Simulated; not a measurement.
# GaN (F-43m) under uniaxial strain along [001]

Aim: how do the optical modes of GaN (F-43m) shift and split under this strain?

Main program and level: unnamed code; DFT LDA, scalar-relativistic, plane waves, PAW; PAW set soft_1.

## 1. The structure

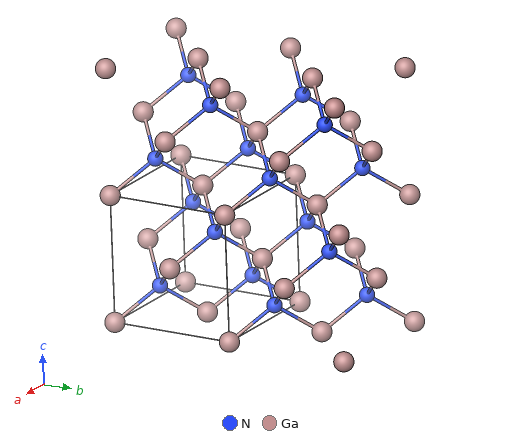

The cell as given, slightly off an axis (nitrogen blue, gallium pink). 1×2×2 cells are drawn. This picture shows the conventional cell, with its axes. Bonds to atoms that aren't drawn are left out. Some periodic images of atoms are drawn too.

Structure file:

```
N Ga
1.0
     0.00000    2.25350    2.25350
     2.25350    0.00000    2.25350
     2.25350    2.25350    0.00000
N Ga
1 1
Direct
  0.25000 0.25000 0.25000
  0.00000 0.00000 0.00000
```

## 2. Bringing the structure to rest

Harmonic phonons are second derivatives at a point where the forces vanish, and they are wanted at zero stress, so atoms and cell are relaxed first.

File input.yaml:

```yaml
crystal:
  lattice:
    - [0.0, 2.2535006075, 2.2535006075]
    - [2.2535006075, 0.0, 2.2535006075]
    - [2.2535006075, 2.2535006075, 0.0]
  atoms:
    - { symbol: "N", position: [0.25, 0.25, 0.25] }
    - { symbol: Ga, position: [0.0, 0.0, 0.0] }
kpoints:
  mp_grid: { grid: [10, 10, 10] }
hamiltonian:
  xc: lda
  pseudopotentials: { kind: paw, paw: { folder: soft_1 }, xc_functional: pbe }
scf:
  occupations: { method: gaussian, width: 0.02 }
output:
  forces: true
  stress: true
  eigenvalues: true
relax:
  adjacent_minimum: "off"
  f_tol: 0.005
  max_steps: 80
  cell: { stress_tol: 0.05 }
```

On the command line:

```sh
$ dft run input.yaml --threads 4 --pin off --max-ram 10240MiB --backend cpu --events-out ev --progress --plain --runs-dir out
```

Numbers of over 12 decimals in the logs are rounded to 6 here.

Output:

```text
Engine: dft, aarch64-unknown-linux-gnu
Pseudopotentials: kind: paw
Pseudopotential: N, paw, valence charge 5, recommended cutoff 420 eV (normal), soft_1/N.paw
Pseudopotential: Ga, paw, valence charge 13, recommended cutoff 420 eV (normal), soft_1/Ga.paw
Functional definition: SPW92
  exchange = slater_x
  correlation = pw_c
Crystal: 2 atoms, lattice volume = 22.888 Å³
Basis set: ecut = 420 eV, 459 PW (Γ)
Bands: 13, of which v1, the nominal top of the filled ones, is band 9 counted from 1 (8 counted from 0)
Symmetry: 24 space group operations
Space group: F-43m (ITA 216), of the structure as read, at distance tolerance 2.8e-5 Å
k-points: 47 of 1000 (time reversal used)
Non-local potential: N, projectors of the file, l = 0: 2, l = 1: 2, l = 2: 1
Non-local potential: Ga, projectors of the file, l = 0: 2, l = 1: 2, l = 2: 3, l = 3: 1
PAW form: soft (Blöchl's): semilocal exchange-correlation on the pseudo side does not see the compensation charge
PAW frozen core: N, regenerated for the run's functional, and the local potential with it (the file was generated under x = pbe(κ = 0.804, μ = 0.219515), c = pbe(β = 0.066725))
PAW frozen core: Ga, regenerated for the run's functional, and the local potential with it (the file was generated under x = pbe(κ = 0.804, μ = 0.219515), c = pbe(β = 0.066725))
PAW one-centre angular grid: N, 110 points (default); XC on 64 Gauss nodes
PAW one-centre angular grid: Ga, 590 points (default); XC on 64 Gauss nodes
Initial density: superposition of atomic densities (chi_scale 0.1, normalization cell, long waves kept (reshape's long-wave potential 0.00 eV rms))
Initial wavefunctions: pseudopotential atomic-orbital guess
Functional: x = slater, c = lda
SCF iter   1: F=—  HF=-4082.668763 eV  |F-HF|=—  |Δ(HF+E_count)|=         —  Δρ=1.02e-1  dr2=2.07e0  ethr=3.10e-3  ⟨swp⟩=4.8  Hψ=3139  notcnv=0
preconditioner: auto → none  [insulator: Δε(μ)=2.582 eV  Ē_g=19.053 eV  σ=0.020 eV  W_gap=1.00  n_scr=8 (ndim 8)  ℏωp=32.9 eV  f_vac=0.000  D(μ)=0.00/eV (n_scr^D=0)  ε∞_Penn≈4.0]
SCF iter   2: F=—  HF=-4082.150932 eV  |F-HF|=—  |Δ(HF+E_count)|=   5.18e-1  Δρ=3.89e-2  dr2=2.88e-1  ethr=3.10e-3  ⟨swp⟩=2.6  Hψ=1415  notcnv=0
SCF iter   3: F=—  HF=-4082.079171 eV  |F-HF|=—  |Δ(HF+E_count)|=   7.18e-2  Δρ=1.14e-2  dr2=1.19e-2  ethr=1.60e-3  ⟨swp⟩=2.9  Hψ=1164  notcnv=0
SCF iter   4: F=—  HF=-4082.071535 eV  |F-HF|=—  |Δ(HF+E_count)|=   7.64e-3  Δρ=1.81e-3  dr2=3.04e-4  ethr=6.64e-5  ⟨swp⟩=2.0  Hψ=1273  notcnv=0
SCF iter   5: F=—  HF=-4082.071384 eV  |F-HF|=—  |Δ(HF+E_count)|=   1.51e-4  Δρ=2.82e-4  dr2=6.51e-6  ethr=1.69e-6  ⟨swp⟩=2.0  Hψ=1216  notcnv=0
SCF iter   6: F=—  HF=-4082.071387 eV  |F-HF|=—  |Δ(HF+E_count)|=   2.62e-6  Δρ=1.69e-5  dr2=3.23e-8  ethr=5.56e-10  ⟨swp⟩=3.6  Hψ=3086  notcnv=0
SCF iter   7: F=-4082.071387 eV  HF=-4082.071387 eV  |F-HF|=4.09e-12  |Δ(HF+E_count)|=   4.63e-9  Δρ=1.03e-6  dr2=9.94e-11  ethr=1.80e-10  ⟨swp⟩=1.9  Hψ=2061  notcnv=0
SCF 1 converged in 7 iterations: F = -4082.071387 eV  dr2 = 9.94e-11
  greatest PAW one-centre occupation: 0.996 electrons in one spin orbital (limit 2), on the Ga atom at site 1 (counted from 0), in its partial waves of l = 2
relax step   1: F+E_penalty+E_count = -4082.07138677 eV  Δ(F+E_penalty+E_count) = +0.000e0 eV  max|allowed force component| = 2.313e-17 eV/Å  Δτ_max = 0.0000 Å  P = -6.500 GPa  Ω = 22.888 Å³  (7 SCF iters, dr2 threshold 1.00e-7 eV, accepted)
Crystal: 2 atoms, lattice volume = 22.421 Å³
Basis set: ecut = 420 eV, 411 PW (Γ)
Initial density: handed on by an earlier stage of this run
Initial wavefunctions: those handed on with the density
iter 1 solved again at ethr=2.24e-5 eV; its pass at ethr=3.10e-3 eV (dr2=4.03e-3 eV) is discarded
SCF iter   1: F=—  HF=-4082.087159 eV  |F-HF|=—  |Δ(HF+E_count)|=         —  Δρ=4.12e-3  dr2=4.09e-3  ethr=2.24e-5  ⟨swp⟩=1.0  Hψ=3928  notcnv=0
preconditioner: auto → none  [insulator: Δε(μ)=1.904 eV  Ē_g=18.830 eV  σ=0.020 eV  W_gap=1.00  n_scr=8 (ndim 8)  ℏωp=33.3 eV  f_vac=0.000  D(μ)=0.00/eV (n_scr^D=0)  ε∞_Penn≈4.1]
SCF iter   2: F=—  HF=-4082.086101 eV  |F-HF|=—  |Δ(HF+E_count)|=   1.06e-3  Δρ=1.34e-3  dr2=4.96e-4  ethr=2.24e-5  ⟨swp⟩=2.7  Hψ=1027  notcnv=0
SCF iter   3: F=—  HF=-4082.085976 eV  |F-HF|=—  |Δ(HF+E_count)|=   1.25e-4  Δρ=3.72e-4  dr2=1.44e-5  ethr=2.75e-6  ⟨swp⟩=2.6  Hψ=979  notcnv=0
SCF iter   4: F=—  HF=-4082.085965 eV  |F-HF|=—  |Δ(HF+E_count)|=   1.11e-5  Δρ=1.07e-4  dr2=1.07e-6  ethr=8.00e-8  ⟨swp⟩=2.1  Hψ=958  notcnv=0
iter 5 did not close the SCF: its close was put off for the readings that it lacked (scf_convergence_deferred on its scf_iter line)
SCF iter   5: F=-4082.085965 eV  HF=-4082.085965 eV  |F-HF|=4.37e-9  |Δ(HF+E_count)|=   9.97e-8  Δρ=1.09e-5  dr2=9.02e-9  ethr=5.94e-9  ⟨swp⟩=2.1  Hψ=1029  notcnv=0
SCF iter   6: F=-4082.085965 eV  HF=-4082.085965 eV  |F-HF|=1.46e-11  |Δ(HF+E_count)|=   6.51e-9  Δρ=8.35e-7  dr2=8.46e-11  ethr=5.01e-11  ⟨swp⟩=1.1  Hψ=1938  notcnv=0
SCF 2 converged in 6 iterations: F = -4082.085965 eV  dr2 = 8.46e-11
relax step   2: F+E_penalty+E_count = -4082.08596511 eV  Δ(F+E_penalty+E_count) = -1.458e-2 eV  max|allowed force component| = 2.949e-17 eV/Å  Δτ_max = 0.0000 Å  P = -2.697 GPa  Ω = 22.421 Å³  energy of the carried Pulay correction = +1.081e-3 eV  (6 SCF iters, dr2 threshold 2.00e-7 eV, accepted)
Crystal: 2 atoms, lattice volume = 22.102 Å³
iter 1 solved again at ethr=1.11e-5 eV; its pass at ethr=3.10e-3 eV (dr2=2.00e-3 eV) is discarded
SCF iter   1: F=—  HF=-4082.089883 eV  |F-HF|=—  |Δ(HF+E_count)|=         —  Δρ=2.94e-3  dr2=2.04e-3  ethr=1.11e-5  ⟨swp⟩=1.4  Hψ=3579  notcnv=0
preconditioner: auto → none  [insulator: Δε(μ)=1.988 eV  Ē_g=18.939 eV  σ=0.020 eV  W_gap=1.00  n_scr=8 (ndim 8)  ℏωp=33.5 eV  f_vac=0.000  D(μ)=0.00/eV (n_scr^D=0)  ε∞_Penn≈4.1]
SCF iter   2: F=—  HF=-4082.089351 eV  |F-HF|=—  |Δ(HF+E_count)|=   5.32e-4  Δρ=9.57e-4  dr2=2.48e-4  ethr=1.11e-5  ⟨swp⟩=2.6  Hψ=1011  notcnv=0
SCF iter   3: F=—  HF=-4082.089289 eV  |F-HF|=—  |Δ(HF+E_count)|=   6.21e-5  Δρ=2.92e-4  dr2=8.83e-6  ethr=1.38e-6  ⟨swp⟩=2.9  Hψ=1004  notcnv=0
SCF iter   4: F=—  HF=-4082.089283 eV  |F-HF|=—  |Δ(HF+E_count)|=   5.86e-6  Δρ=8.23e-5  dr2=6.01e-7  ethr=4.90e-8  ⟨swp⟩=2.2  Hψ=974  notcnv=0
iter 5 did not close the SCF: its close was put off for the readings that it lacked (scf_convergence_deferred on its scf_iter line)
SCF iter   5: F=-4082.089283 eV  HF=-4082.089283 eV  |F-HF|=1.06e-9  |Δ(HF+E_count)|=   8.80e-8  Δρ=6.35e-6  dr2=3.17e-9  ethr=3.34e-9  ⟨swp⟩=2.0  Hψ=858  notcnv=0
SCF iter   6: F=-4082.089283 eV  HF=-4082.089283 eV  |F-HF|=1.07e-10  |Δ(HF+E_count)|=   1.98e-9  Δρ=8.26e-7  dr2=1.00e-10  ethr=1.76e-11  ⟨swp⟩=1.3  Hψ=1863  notcnv=0
SCF 3 converged in 6 iterations: F = -4082.089283 eV  dr2 = 1.00e-10
relax step   3: F+E_penalty+E_count = -4082.08928301 eV  Δ(F+E_penalty+E_count) = -3.318e-3 eV  max|allowed force component| = 3.701e-17 eV/Å  Δτ_max = 0.0000 Å  P = +0.160 GPa  Ω = 22.102 Å³  energy of the carried Pulay correction = +1.833e-3 eV  (6 SCF iters, dr2 threshold 2.00e-7 eV, accepted)
[...]
relax step   4: F+E_penalty+E_count = -4082.08924968 eV  Δ(F+E_penalty+E_count) = +3.333e-5 eV  max|allowed force component| = 1.156e-17 eV/Å  Δτ_max = 0.0000 Å  P = -0.004 GPa  Ω = 22.119 Å³  energy of the carried Pulay correction = +1.791e-3 eV  (6 SCF iters, dr2 threshold 6.44e-8 eV, accepted)
[...]
relax step   5: F+E_penalty+E_count = -4082.08780461 eV  Δ(F+E_penalty+E_count) = +1.445e-3 eV  max|allowed force component| = 3.469e-17 eV/Å  Δτ_max = 0.0000 Å  P = -0.107 GPa  Ω = 22.119 Å³  stress off target by 1.07e-1 GPa  SCF on the basis re-selected at this cell (its energy is not comparable with the rows above)  (6 SCF iters)
[...]
relax step   6: F+E_penalty+E_count = -4082.08783562 eV  Δ(F+E_penalty+E_count) = -3.101e-5 eV  max|allowed force component| = 3.469e-17 eV/Å  Δτ_max = 0.0000 Å  P = -0.001 GPa  Ω = 22.108 Å³  energy of the carried Pulay correction = +2.715e-5 eV  (6 SCF iters, dr2 threshold 2.85e-8 eV, accepted)
iter 1 solved again at ethr=2.05e-8 eV; its pass at ethr=3.10e-3 eV (dr2=3.69e-6 eV) is discarded
SCF iter   1: F=—  HF=-4082.087778 eV  |F-HF|=—  |Δ(HF+E_count)|=         —  Δρ=5.47e-6  dr2=9.89e-10  ethr=2.05e-8  ⟨swp⟩=3.2  Hψ=4954  notcnv=0
preconditioner: auto → none  [insulator: Δε(μ)=1.961 eV  Ē_g=18.927 eV  σ=0.020 eV  W_gap=1.00  n_scr=8 (ndim 8)  ℏωp=33.5 eV  f_vac=0.000  D(μ)=0.00/eV (n_scr^D=0)  ε∞_Penn≈4.1]
SCF iter   2: F=—  HF=-4082.087778 eV  |F-HF|=—  |Δ(HF+E_count)|=   5.01e-7  Δρ=2.81e-6  dr2=2.98e-10  ethr=5.50e-12  ⟨swp⟩=2.0  Hψ=1025  notcnv=0
SCF iter   3: F=—  HF=-4082.087778 eV  |F-HF|=—  |Δ(HF+E_count)|=  1.43e-10  Δρ=6.49e-7  dr2=2.23e-11  ethr=1.66e-12  ⟨swp⟩=2.2  Hψ=1009  notcnv=0
iter 4 did not close the SCF: its close was put off for the readings that it lacked (scf_convergence_deferred on its scf_iter line)
SCF iter   4: F=-4082.087778 eV  HF=-4082.087778 eV  |F-HF|=4.55e-13  |Δ(HF+E_count)|=  2.50e-11  Δρ=1.49e-7  dr2=1.39e-12  ethr=1.00e-12  ⟨swp⟩=2.0  Hψ=834  notcnv=0
iter 5 did not close the SCF: its close was put off for the readings that it lacked (scf_convergence_deferred on its scf_iter line)
SCF iter   5: F=-4082.087778 eV  HF=-4082.087778 eV  |F-HF|=4.55e-13  |Δ(HF+E_count)|=  1.82e-12  Δρ=1.31e-8  dr2=8.22e-15  ethr=1.00e-12  ⟨swp⟩=1.0  Hψ=611  notcnv=0
iter 6 did not close the SCF: its close was put off for the readings that it lacked (scf_convergence_deferred on its scf_iter line)
SCF iter   6: F=-4082.087778 eV  HF=-4082.087778 eV  |F-HF|=0.00e0  |Δ(HF+E_count)|=  4.55e-13  Δρ=1.38e-9  dr2=1.69e-16  ethr=1.00e-12  ⟨swp⟩=1.0  Hψ=611  notcnv=0
iter 7 did not close the SCF: its close was put off for the readings that it lacked (scf_convergence_deferred on its scf_iter line)
SCF iter   7: F=-4082.087778 eV  HF=-4082.087778 eV  |F-HF|=4.55e-13  |Δ(HF+E_count)|=  4.55e-13  Δρ=2.27e-10  dr2=5.52e-18  ethr=1.00e-12  ⟨swp⟩=1.0  Hψ=611  notcnv=0
SCF iter   8: F=-4082.087778 eV  HF=-4082.087778 eV  |F-HF|=4.55e-13  |Δ(HF+E_count)|=  4.55e-13  Δρ=3.47e-11  dr2=1.79e-19  ethr=1.00e-12  ⟨swp⟩=1.2  Hψ=1463  notcnv=0
SCF 7 converged in 8 iterations: F = -4082.087778 eV  dr2 = 1.79e-19
relax step   7: F+E_penalty+E_count = -4082.08777815 eV  Δ(F+E_penalty+E_count) = +5.747e-5 eV  max|allowed force component| = 5.320e-17 eV/Å  Δτ_max = 0.0000 Å  P = -0.001 GPa  Ω = 22.108 Å³  stress off target by 1.38e-3 GPa  SCF on the basis re-selected at this cell (its energy is not comparable with the rows above)  (8 SCF iters)
basis re-selected at this cell: Δ(F+E_penalty+E_count) = +5.747e-5 eV, ΔP = -0.001 GPa vs the last step (what re-selecting the basis moved, of the pressure what is left beyond the Pulay correction that the steps carried, after the strain that the cell walked since its last selection, with what the two solves' SCF thresholds leave and, on support functions, any second-order correction that the steps lacked; it is no m [...]
SCF converged after 8 iterations
Free energy (F): -4082.087778 eV
Harris-Foulkes:  -4082.087778 eV  (|F-HF|=4.55e-13)
Internal energy: -4082.087778 eV  (E = F + TS)
E sigma→0 (E₀):  -4082.087778 eV
Fermi energy:    10.786263 eV
--- Per-component energies (eV) ---
  E_band       = -4.800310
  E_kinetic    = 241.784932
  E_local      = -1390.188625  (includes V_loc(G=0)·N_el)
  E_nonlocal   = -51.791858
  E_hartree    = 883.352143
  E_xc         = -121.845786
  E_vxc        = -131.438246  (∫ρ·V_xc dr)
  E_paw        = -2039.317283  (= ΣΔE_a)
  E_vpaw       = -439.871437  (= ΣTr[D̂ρ^β])
  E_aug_tail   = 0.000639  (compensation charges beyond the density's cutoff)
  E_ewald      = -1605.890464
  E_core_change = 1.808525  (= ΣΔE_core)
  E_smearing   = -0.000000  (= −TS)
  E_closure    = 0.000000  (closes the sum)
  Σ components = -4082.087778   (vs F -4082.087778, Δ=0.00e0)
--- Forces (eV/Å), atoms counted from 1 ---
  atom   1  N     -0.00000000    -0.00000000    -0.00000000
  atom   2  Ga     0.00000000     0.00000000    -0.00000000
  max |Σ_I F_I| component: 1.02e-16 eV/Å
--- Stress (GPa, compression-positive) ---
       -0.001384       0.000000      -0.000000
        0.000000      -0.001384       0.000000
       -0.000000       0.000000      -0.001384
  P = ⅓ Tr σ = -0.0014 GPa (-0.014 kbar)
--- Band table (eV; the first three rows and the last of 47) ---
  k-point 0: bands = [... 5 lower, -3.4683, 9.8055, 9.8055, 9.8055, 11.7668, 20.1474, 20.1474, 20.1474]
  k-point 1: bands = [... 5 lower, -3.4698, 8.7244, 9.6920, 9.6920, 12.5799, 19.6436, 20.3182, 20.3182]
  k-point 2: bands = [... 5 lower, -3.4687, 6.8628, 9.4143, 9.4143, 13.6387, 18.8623, 20.5904, 20.5904]
  k-point 46: bands = [... 5 lower, -1.3030, 3.8369, 6.0209, 6.0263, 15.6019, 18.1657, 20.6834, 20.9635]
--- Relaxed structure (5 steps of the walk, 5 accepted, 2 SCFs on fresh bases) ---
  F+E_penalty+E_count = -4082.08777815 eV   max|allowed force component| = 5.320e-17 eV/Å   (the final SCF, on the basis selected at the relaxed cell)
  cell:  # Å, volume = 22.1077 Å³
    - [0, 2.227603, 2.227603]
    - [2.227603, 0, 2.227603]
    - [2.227603, 2.227603, 0]
  atoms:
    - { symbol: N, position: [0.25, 0.25, 0.250000] }
    - { symbol: Ga, position: [0, 0, 0] }
```

The job ended after 4.2 s (4 threads of Arm Neoverse V1, shared host; peak memory 0.31 GiB; 14 s of CPU time).

Step by step:

| step | energy less that of the first step (eV) | largest force component (eV/Å) | pressure (GPa) | volume (Å³) |
| --- | --- | --- | --- | --- |
| 1 | 0.0000 | 0.0000 | -6.50 | 22.89 |
| 2 | -0.0146 | 0.0000 | -2.70 | 22.42 |
| 3 | -0.0179 | 0.0000 | 0.16 | 22.10 |
| 4 | -0.0179 | 0.0000 | 0.00 | 22.12 |
| 5* | -0.0164 | 0.0000 | -0.11 | 22.12 |
| 6 | -0.0164 | 0.0000 | 0.00 | 22.11 |
| 7* | -0.0164 | 0.0000 | 0.00 | 22.11 |

Relaxation steps marked * repeat the geometry before them on a plane-wave basis chosen anew for their cell, so energy and pressure can jump there.

Forces are held to the 24 operations that the run works with; a distortion that breaks them can't arise in this run.

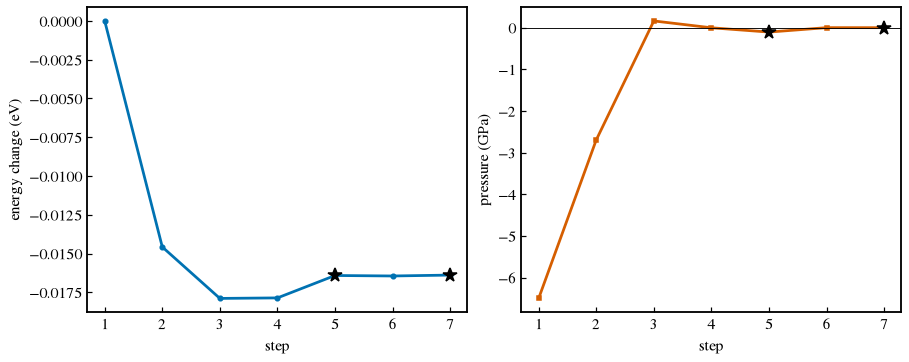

Energy and pressure along the relaxation. Stars mark steps on a basis chosen anew.

| conventional cell, symmetrised | before | after | change |
| --- | --- | --- | --- |
| a (Å) | 4.507 | 4.455 | -1.1 % |
| b (Å) | 4.507 | 4.455 | -1.1 % |
| c (Å) | 4.507 | 4.455 | -1.1 % |
| volume (Å³/atom) | 11.44 | 11.05 | -3.4 % |

The relaxed structure:

```xyz
2
Lattice="0.0000 2.2276 2.2276 2.2276 0.0000 2.2276 2.2276 2.2276 0.0000" Properties=species:S:1:pos:R:3 pbc="T T T"
N     1.1138    1.1138    1.1138
Ga    0.0000    0.0000    0.0000
```

This step gave:

```yaml
pressure: -0.001384 GPa
gap_on_the_k_mesh: 1.961 eV
volume_per_atom: 11.05 Å³
```

In this step the volume went from 11.44 to 11.05 Å³/atom.

## 3. Tight relaxation

Phonons need small forces and stress, so the relaxation is finished with tight tolerances on 12×12×12 k points.

input.yaml, the sections that differ from step 2:

```yaml
crystal:
  lattice:
    - [0.0, 2.2276025128, 2.2276025128]
    - [2.2276025128, 0.0, 2.2276025128]
    - [2.2276025128, 2.2276025128, 0.0]
  atoms:
    - { symbol: "N", position: [0.25, 0.25, 0.25] }
    - { symbol: Ga, position: [0.0, 0.0, 0.0] }
kpoints:
  mp_grid: { grid: [12, 12, 12] }
scf:
  occupations: { method: fixed }
relax:
  adjacent_minimum: "off"
  f_tol: 0.001
  max_steps: 60
  cell: { stress_tol: 0.01 }
# hamiltonian, output: as in step 2
```

Output:

```text
[...]
Crystal: 2 atoms, lattice volume = 22.108 Å³
Basis set: ecut = 420 eV, 411 PW (Γ)
Bands: 13, of which v1, the nominal top of the filled ones, is band 9 counted from 1 (8 counted from 0)
Symmetry: 24 space group operations
[...]
k-points: 72 of 1728 (time reversal used)
[...]
k-point 71: bands = [... 5 lower, -1.2721, 3.8936, 5.9120, 5.9422, 15.9946, 18.3826, 20.2309, 20.8609]
--- Relaxed structure (1 steps of the walk, 1 accepted, 1 SCFs on fresh bases) ---
[...]
cell:  # Å, volume = 22.1077 Å³
    - [0.0, 2.2276025128, 2.2276025128]
    - [2.2276025128, 0.0, 2.2276025128]
    - [2.2276025128, 2.2276025128, 0.0]
  atoms:
    - { symbol: N, position: [0.25, 0.25, 0.25] }
    - { symbol: Ga, position: [0.0, 0.0, 0.0] }
[key lines of the parts left out:]
SCF converged after 5 iterations
Free energy (F): -4082.087848 eV
Fermi energy:    9.805454 eV
P = ⅓ Tr σ = -0.0007 GPa (-0.007 kbar)
```

The job ended after 1.7 s (4 threads; peak memory 0.31 GiB).

Little changed from the start: no atom moved by 0.005 Å and no cell edge by 0.1 %.

Numbers from this step:

```yaml
pressure: -7.36e-4 GPa
```

The forces vanish by symmetry and the pressure is -0.001 GPa, within the tolerances set. The cell now holds 11.05 Å³/atom.

(Part 1 of 3 ends here.)

[Logs are printed without paths, hosts, clocks, repeated set-up lines and the standing remarks that a program may print on its own settings, such as how far it seeks lower states.]

[Hosts, paths, dates, database ids (printed as entryN), source tags and the programs' standing remarks are cut or masked in the printed files.]
